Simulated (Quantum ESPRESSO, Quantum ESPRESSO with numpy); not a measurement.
# Ca2Pb: polar coupling, polarons and model mobilities

Estimate the carrier mobilities of Ca2Pb from masses, dielectric constants, phonons and deformation potentials. The cell was relaxed beforehand at this level; its volume lies 2.9 % under that of the starting entry.

Method: DFT PBEsol, scalar-relativistic, plane waves, PseudoDojo stringent norm-conserving pseudopotentials, in Quantum ESPRESSO 7.5.

## 1. The structure

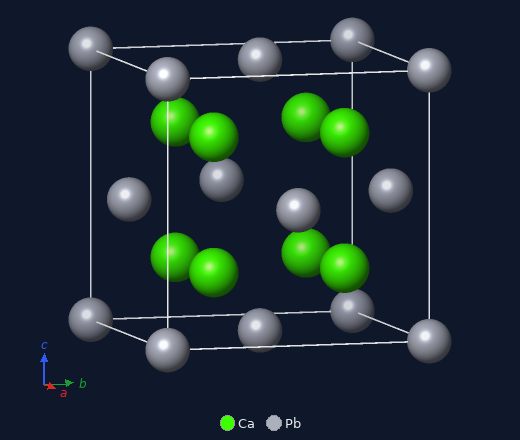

The starting structure, seen slightly off an axis (calcium green, lead light grey). This picture shows the conventional cell, with its axes. Some periodic images of atoms are drawn too.

## 2. Ground state

The self-consistent density of the unstrained cell, on which its band runs build.

Contents of scf.in:

```
&CONTROL
  calculation = 'scf'
  prefix      = 'x'
  outdir      = './tmp'
  pseudo_dir  = './pseudo'
  tprnfor     = .true.
  tstress     = .true.
/
&SYSTEM
  ibrav       = 0
  nat         = 3
  ntyp        = 2
  ecutwfc     = 88.0
  occupations = 'fixed'
  nbnd        = 23
/
&ELECTRONS
  conv_thr         = 1.0d-12
  mixing_beta      = 0.7
  electron_maxstep = 100
/
ATOMIC_SPECIES
 Ca     40.0780  Ca.upf
 Pb    207.2000  Pb.upf
CELL_PARAMETERS angstrom
     0.000000000    3.764193452    3.764193452
     3.764193452    0.000000000    3.764193452
     3.764193452    3.764193452    0.000000000
ATOMIC_POSITIONS crystal
 Ca     0.750000000   0.750000000   0.750000000
 Ca     0.250000000   0.250000000   0.250000000
 Pb     0.000000000   0.000000000   0.000000000
K_POINTS automatic
 6 6 6 0 0 0
```

Started as:

```
$ OMP_NUM_THREADS=1 mpirun -n 4 pw.x -nk 4 -in scf.in > scf.out
```

The program printed:

```text
Program PWSCF v.7.5

     This program is part of the open-source Quantum ESPRESSO suite
     for quantum simulation of materials; please cite
         "P. Giannozzi et al., J. Phys.:Condens. Matter 21 395502 (2009);
         "P. Giannozzi et al., J. Phys.:Condens. Matter 29 465901 (2017);
         "P. Giannozzi et al., J. Chem. Phys. 152 154105 (2020);
     in publications or presentations arising from this work. More details at

     Message from routine setup:
[...]
Total force =     0.000000     Total SCF correction =     0.000000

     Computing stress (Cartesian axis) and pressure

          total   stress  (Ry/bohr**3)                   (kbar)     P=       -0.00
  -0.00000002   0.00000000   0.00000000           -0.00        0.00        0.00
   0.00000000  -0.00000002   0.00000000            0.00       -0.00        0.00
   0.00000000   0.00000000  -0.00000002            0.00        0.00       -0.00

     Writing all to output data dir ./tmp/x.save/ :
     XML data file, charge density, pseudopotentials, collected wavefunctions

   JOB DONE.
[key lines of the parts left out:]
!    total energy              =    -573.85656514 Ry
convergence has been achieved in  10 iterations
```

The job ended after 17 s (4 MPI ranks of Arm Neoverse V2, shared host; peak memory 0.15 GiB; 66 s of CPU time).

This step gave:

| Item | Value |
| --- | --- |
| free energy | -7807.7163 eV |
| energy per atom | -2602.5721 eV |
| volume per atom | 35.56 Å³ |
| pressure | 0 GPa |
| gap on the ground-state mesh | 0.6215 eV |

At this level the gap is 0.62 eV on the k-mesh of the self-consistent run, which can miss the band edges.

## 3. Effective masses

The curvature is taken from levels at small steps around each extremum, in 13 directions and at two step lengths.

Contents of bands.in:

```
&CONTROL
  verbosity = 'high'
  calculation = 'bands'
  prefix      = 'x'
  outdir      = './tmp'
  pseudo_dir  = './pseudo'
/
&SYSTEM
  nbnd = 30
  ibrav       = 0
  nat         = 3
  ntyp        = 2
  ecutwfc     = 88.0
  occupations = 'fixed'
/
&ELECTRONS
  diago_full_acc = .true.
  diago_thr_init = 1.0d-9
  conv_thr         = 1.0d-12
  mixing_beta      = 0.7
  electron_maxstep = 100
/
ATOMIC_SPECIES
 Ca     40.0780  Ca.upf
 Pb    207.2000  Pb.upf
CELL_PARAMETERS angstrom
     0.000000000    3.764193452    3.764193452
     3.764193452    0.000000000    3.764193452
     3.764193452    3.764193452    0.000000000
ATOMIC_POSITIONS crystal
 Ca     0.750000000   0.750000000   0.750000000
 Ca     0.250000000   0.250000000   0.250000000
 Pb     0.000000000   0.000000000   0.000000000
K_POINTS crystal
 212
   0.000000000 -0.500000000 -0.500000000 1
   0.000000000 -0.476036400 -0.476036400 1
   0.023963600 -0.500000000 -0.476036400 1
   0.023963600 -0.476036400 -0.500000000 1
   0.016944824 -0.483055176 -0.466110352 1
  -0.016944824 -0.483055176 -0.500000000 1
   0.016944824 -0.466110352 -0.483055176 1
  -0.016944824 -0.500000000 -0.483055176 1
      [... 204 more points cut here ...]
```

Started as:

```
$ OMP_NUM_THREADS=1 mpirun -n 4 pw.x -nk 4 -in bands.in > bands.out
```

The program printed:

```text
[banner, memory and clock lines left out]
Program PWSCF v.7.5

     Atomic positions and unit cell read from directory:
     ./tmp/x.save/

     Message from routine setup:
     using ibrav=0 with symmetry is DISCOURAGED, use correct ibrav instead

     G-vector sticks info

     bravais-lattice index     =            0
     lattice parameter (alat)  =      10.0597  a.u.
     unit-cell volume          =     719.8507 (a.u.)^3
     number of atoms/cell      =            3
     number of atomic types    =            2
     number of electrons       =        42.00
[...]
k =-0.7071 0.0339 0.0000 ( 10074 PWs)   bands (ev):

[...]
10.3118  10.3185  10.7151  10.7250  11.5990  12.1780

          k =-0.7071 0.0000 0.0339 ( 10074 PWs)   bands (ev):

[...]
10.3118  10.3185  10.7151  10.7250  11.5990  12.1780

     [... levels at further points cut ...]
          k =-0.1031-0.4364 0.3581 ( 10043 PWs)   bands (ev):

[...]
-15.0782 -15.0693 -15.0483 -15.0204  -8.4635  -8.4587  -8.4552  -8.4177
    -8.4170  -0.5149   5.0989   6.0124   6.7873   8.4099   9.2449   9.6280
     9.6836  10.1156  10.4651  10.7204  10.9551  11.6086

     XML data file, pseudopotentials, collected wavefunctions
```

Elapsed: 2.6 min, on 4 MPI ranks; peak memory 0.1 GiB.

Numbers from this step:

```yaml
gap: 0.6215 eV
least_direct_gap_at_the_extrema: 0.6786 eV
```

Principal masses from central differences at 0.008 and 0.03 1/Å; none where several bands meet, where no mass tensor could be fitted or where the gap at the point is too small for a parabola; 0.04 and 0.08 1/Å away from Γ, extrapolated to zero step, since the plane-wave count jumps with k; further search points (duplicates, points on the flank of a listed extremum, points without a mass tensor) are left out. Band extrema:

```
      band  point  k1    k2    k3  valleys in the zone  degeneracy  E - E_VBM (eV)  direct gap there (eV)  m1 (m_e)  m2 (m_e)  m3 (m_e)  DOS mass of one valley (m_e)  conductivity mass (m_e)  non-parabolicity (1/eV)
conduction      X   0  -0.5  -0.5                    3           1          0.6215                 0.6786     0.317     0.317     0.524                         0.375                    0.365                        -
conduction      Γ   0     0     0                    1           1            1.01                  1.238     0.124     0.124     0.124                         0.124                    0.124                        -
   valence      L   0     0  -0.5                    4           2               0                  2.239         -         -         -                             -                        -                        -
```

The refined gap is 0.622 eV, within a few meV of the value on the ground-state mesh. Spin–orbit coupling is left out, and with these heavy atoms it can move the edges and change the masses.

## 4. Deformation potentials

Levels of different cells share no zero. Differences between bands need none; single edges are taken against the potential at the nuclei and a deep semicore band.

This step: DFT PBEsol, scalar-relativistic, plane waves, PseudoDojo stringent norm-conserving pseudopotentials (Quantum ESPRESSO with numpy post-processing).

Numbers from this step:

```yaml
bulk_modulus: 30.8 GPa
conduction_volume_potential: 0.68 eV, from the deepest semicore band
valence_volume_potential: 0.33 eV, from the deepest semicore band
c11: 63.4 GPa
c12: 14.4 GPa
c44: 18.4 GPa
u_of_the_x_valleys: -1.387 eV, Herring-Vogt Xi_u of that conduction valley
effective_acoustic_potentials: 1.16 eV, electrons, as the scattering model takes them: the volume part, with a shear part where a uniaxial potential or b and d were obtained; below cubic symmetry the r.m.s. over the strain directions that were run, each counted once
volume_deformation_potential_of_the_gap: 0.35 eV, dE_gap/dlnV
pressure_coefficient_of_the_gap: -11.4 meV/GPa
```

Central differences at +-0.01; hydro per unit volume strain; trig: xy = yz = xz; mean over a degenerate set; potential at the nuclei: smooth potential under a Gaussian of 0.2 Å, mean over atoms; neither reference gives absolute potentials. Deformation, by row:

```csv
strain,band,point,kx (Å⁻¹),ky (Å⁻¹),kz (Å⁻¹),"dE/d(strain), from the electrostatic potential at the nuclei (eV)",the same from the deepest semicore band (eV),lowest branch less the mean (eV),highest branch less the mean (eV)
hydro,conduction,X,-0.835,0,0,2.936,0.68,-,-
hydro,conduction,Γ,0,0,0,-1.157,-3.413,-,-
hydro,valence,L,-0.417,0.417,-0.417,2.586,0.33,0,0
zz,conduction,X,-0.835,0,0,3.398,1.139,-,-
zz,conduction,X,0,0,-0.835,2.011,-0.248,-,-
zz,conduction,Γ,0,0,0,-1.155,-3.414,-,-
zz,valence,L,-0.417,0.417,-0.417,2.585,0.326,-2.116,2.116
trig,conduction,X,-0.835,0,0,-0.002,0.016,-,-
trig,conduction,Γ,0,0,0,-0.047,-0.029,-,-
trig,valence,L,-0.417,0.417,-0.417,-1.909,-1.892,-2.919,2.919
trig,valence,L,-0.417,-0.417,-0.417,5.629,5.646,0,0
```

One per cent more volume, by uniform scaling, moves the gap of 0.62 eV by +4 meV.

## 5. Linear response at Γ

The response to fields and displacements at Γ gives ε∞, the Born charges and the optical modes.

This step: DFT PBEsol, scalar-relativistic, plane waves, PseudoDojo stringent norm-conserving pseudopotentials (Quantum ESPRESSO 7.5).

Contents of ph.in:

```
phonons
&INPUTPH
  prefix = 'x'
  outdir = './tmp'
  fildyn = 'g.dyn'
  tr2_ph = 1.0d-16
  epsil  = .true.
/
0.000000000 0.000000000 0.000000000
```

scf.in is that of step 2.

Started as:

```
$ OMP_NUM_THREADS=1 mpirun -n 4 ph.x -nk 4 -in ph.in > ph.out
```

The program printed:

```text
[banner, memory and clock lines left out]
Program PHONON v.7.5

     ./tmp/x.save/

     IMPORTANT: XC functional enforced from input :
     Exchange-correlation= PBESOL
                           (   1   4  10   8   0   0   0)
     Any further DFT definition will be discarded
     Please, verify this is what you really want

     G-vector sticks info

     Reading collected, re-writing distributed wavefunctions in ./tmp/

     Number and degeneracy of irreps per q-point
       N         xq(1)         xq(2)         xq(3)   N irreps
[...]
freq (    1) =      -0.370195 [THz] =     -12.348384 [cm-1]
     freq (    2) =      -0.370195 [THz] =     -12.348384 [cm-1]
     freq (    3) =      -0.370195 [THz] =     -12.348384 [cm-1]
[...]
freq (    8) =       5.025427 [THz] =     167.630206 [cm-1]
     freq (    9) =       5.025427 [THz] =     167.630206 [cm-1]
 **************************************************************************

     Mode symmetry, O_h (m-3m)  point group:

     freq (   1-   3) =        -12.3  [cm-1]   --> T_1u G_15  G_4- I
     freq (   4-   6) =        125.5  [cm-1]   --> T_1u G_15  G_4- I
     freq (   7-   9) =        167.6  [cm-1]   --> T_2g G_25' G_5+ R
```

Elapsed: 10 min, on 4 MPI ranks; peak memory 0.26 GiB.

ε∞:

```
15.20  0.00  0.00
 0.00 15.20  0.00
 0.00  0.00 15.20
```

Born charge (rows field, columns displacement), before the sum rule (e), principal values of the symmetric part by kind of site:

```
atom  atoms with these values    low  middle   high   mean
 Ca1                        2   1.69    1.69   1.69   1.69
 Pb3                        1  -3.50   -3.50  -3.50  -3.50
```

In full for Pb3:

```
-3.50  0.00  0.00
 0.00 -3.50  0.00
 0.00  0.00 -3.50
```

Normalised displacements of the dynamical-matrix file; no sum rule. The modes at Γ (shares of kinetic energy by element, %) (negative means imaginary):

```
mode  frequency (cm⁻¹)           symmetry  Ca %  Pb %
   1             -12.3   T_1u G_15 G_4- I    29    71
   2             -12.3   T_1u G_15 G_4- I    29    71
   3             -12.3   T_1u G_15 G_4- I    29    71
   4             125.5   T_1u G_15 G_4- I    71    29
   5             125.5   T_1u G_15 G_4- I    71    29
   6             125.5   T_1u G_15 G_4- I    71    29
   7             167.6  T_2g G_25' G_5+ R   100     0
   8             167.6  T_2g G_25' G_5+ R   100     0
   9             167.6  T_2g G_25' G_5+ R   100     0
```

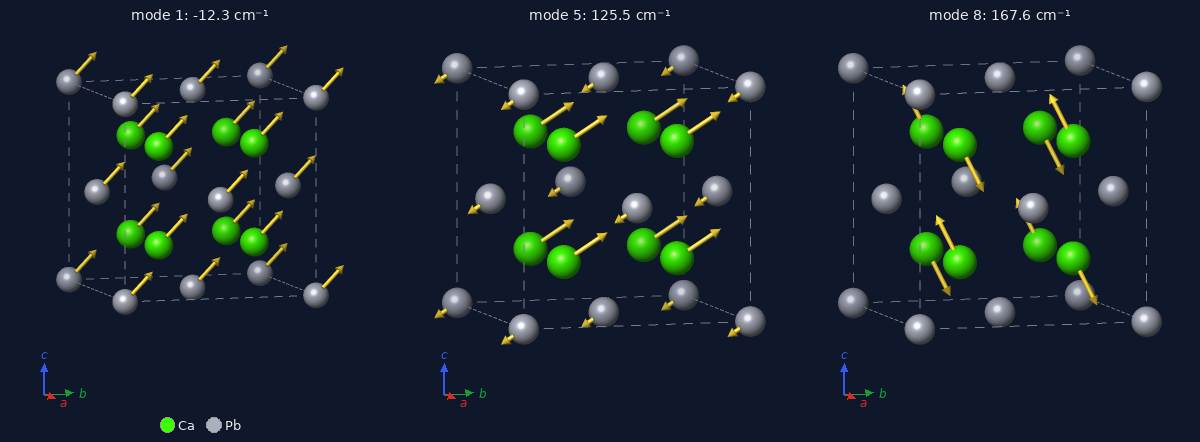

Displacement patterns of modes 1, 5 and 8 at Γ; arrows are exaggerated. Some periodic images of atoms are drawn too.

## 6. dynmat.x

The dynamical matrix is diagonalised with the sum rule, and the modes' dipoles give the ionic part of the static constant.

Contents of dynmat.in:

```
&INPUT
  fildyn = 'g.dyn'
  asr    = 'simple'
  fileig = 'dynmat.eig'
  lperm  = .true.
/
```

Started as:

```
$ dynmat.x -in dynmat.in > dynmat.out
```

The program printed:

```text
[banner, memory and clock lines left out]
Program DYNMAT v.7.5

     Reading Dynamical Matrix from file g.dyn
     ...Force constants read
     ...epsilon and Z* read
     A direction for q was not specified:TO-LO splitting will be absent

     Polarizability (A^3 units)
     multiply by 0.174398 for Clausius-Mossotti correction
       120.555365   -0.000000    0.000000
        -0.000000  120.555365   -0.000000
         0.000000   -0.000000  120.555365

     IR activities are in (D/A)^2/amu units

# mode   [cm-1]    [THz]      IR
    1     -0.00   -0.0000    0.0000
[...]
... with zone-center polar mode contributions
[...]
-0.000000   21.142673    0.000000
         0.000000    0.000000   21.142673

0    -0.103484   0.000000   )
 (  0.691204   0.000000     0.107366   0.000000     0.103484   0.000000   )
 ( -0.000000   0.000000    -0.000000   0.000000     0.000000   0.000000   )
     freq (    9) =       5.060415 [THz] =     168.797263 [cm-1]
 ( -0.085076   0.000000    -0.119080   0.000000     0.691796   0.000000   )
 (  0.085076   0.000000     0.119080   0.000000    -0.691796   0.000000   )
 ( -0.000000   0.000000     0.000000   0.000000     0.000000   0.000000   )
 **************************************************************************
```

Elapsed: 0.47 s, on 1 thread; peak memory 0.22 GiB.

Unit eigenvectors of the mass-weighted matrix after the sum rule; no LO-TO term. The modes at Γ (shares of kinetic energy by element, %):

| mode | frequency (cm⁻¹) | symmetry | Ca % | Pb % |
| --- | --- | --- | --- | --- |
| 1 | 0.0 | T_1u G_15 G_4- I | 28 | 72 |
| 2 | 0.0 | T_1u G_15 G_4- I | 28 | 72 |
| 3 | 0.0 | T_1u G_15 G_4- I | 28 | 72 |
| 4 | 126.7 | T_1u G_15 G_4- I | 72 | 28 |
| 5 | 126.7 | T_1u G_15 G_4- I | 72 | 28 |
| 6 | 126.7 | T_1u G_15 G_4- I | 72 | 28 |
| 7 | 168.8 | T_2g G_25' G_5+ R | 100 | 0 |
| 8 | 168.8 | T_2g G_25' G_5+ R | 100 | 0 |
| 9 | 168.8 | T_2g G_25' G_5+ R | 100 | 0 |

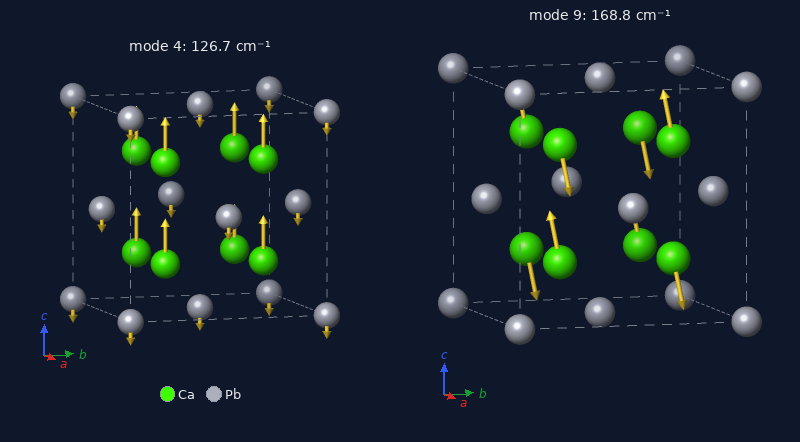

Displacement patterns of modes 4 and 9 at Γ; arrows are exaggerated. Some periodic images of atoms are drawn too.

Each mode apart, no LO-TO term. Infrared lines, with heights relative to the strongest:

| position (cm⁻¹) | lines merged | label | IR intensity, relative |
| --- | --- | --- | --- |
| 127 | 3 | T_1u G_15 G_4- I | 100 |
| 169 | 3 | T_2g G_25' G_5+ R | 0.0 |

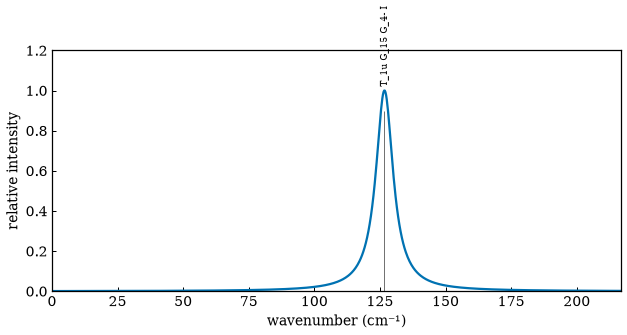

The infrared spectrum, broadened with Lorentzians of width 8 cm⁻¹; bars mark the lines.

ε₀ (ions relaxed, fixed cell):

```
21.14  0.00  0.00
 0.00 21.14  0.00
 0.00  0.00 21.14
```

## 7. Zone-centre modes with the field of longitudinal waves

Contents of dynmat.in:

```
&INPUT
  fildyn = 'g.dyn'
  asr    = 'simple'
  fileig = 'dynmat.eig'
  q(1)   = 1.0
  q(2)   = 0.0
  q(3)   = 0.0
/
```

Started as:

```
$ dynmat.x -in dynmat.in > dynmat.out
```

The program printed:

```text
[banner, memory and clock lines left out]
Program DYNMAT v.7.5

     Reading Dynamical Matrix from file g.dyn
     ...Force constants read
     ...epsilon and Z* read

     Polarizability (A^3 units)
     multiply by 0.174398 for Clausius-Mossotti correction
       120.555365   -0.000000    0.000000
        -0.000000  120.555365   -0.000000
         0.000000   -0.000000  120.555365

     IR activities are in (D/A)^2/amu units

# mode   [cm-1]    [THz]      IR
    1     -0.00   -0.0000    0.0000
    2     -0.00   -0.0000    0.0000
    3      0.00    0.0000    0.0000
[...]
freq (    7) =       5.060415 [THz] =     168.797263 [cm-1]
 (  0.310927   0.000000     0.635078   0.000000     0.000000   0.000000   )
 ( -0.310927   0.000000    -0.635078   0.000000    -0.000000   0.000000   )
 (  0.000000   0.000000     0.000000   0.000000     0.000000   0.000000   )
     freq (    8) =       5.060415 [THz] =     168.797263 [cm-1]
[...]
freq (    9) =       5.060415 [THz] =     168.797263 [cm-1]
[...]
( -0.306507   0.000000     0.150062   0.000000     0.619302   0.000000   )
 ( -0.000000   0.000000    -0.000000   0.000000     0.000000   0.000000   )
 **************************************************************************
```

Elapsed: 0.47 s, on 1 thread; peak memory 0.22 GiB.

(Continued in part 2 of 2.)

[Launcher and loader lines and one remark on files are left out of these logs.]

[Logs are printed without paths, hosts, clocks, repeated set-up lines and the standing remarks that a program may print on its own settings, such as how far it seeks lower states.]

[Hosts, paths, dates, database ids (printed as entryN), source tags and the programs' standing remarks are cut or masked in the printed files.]
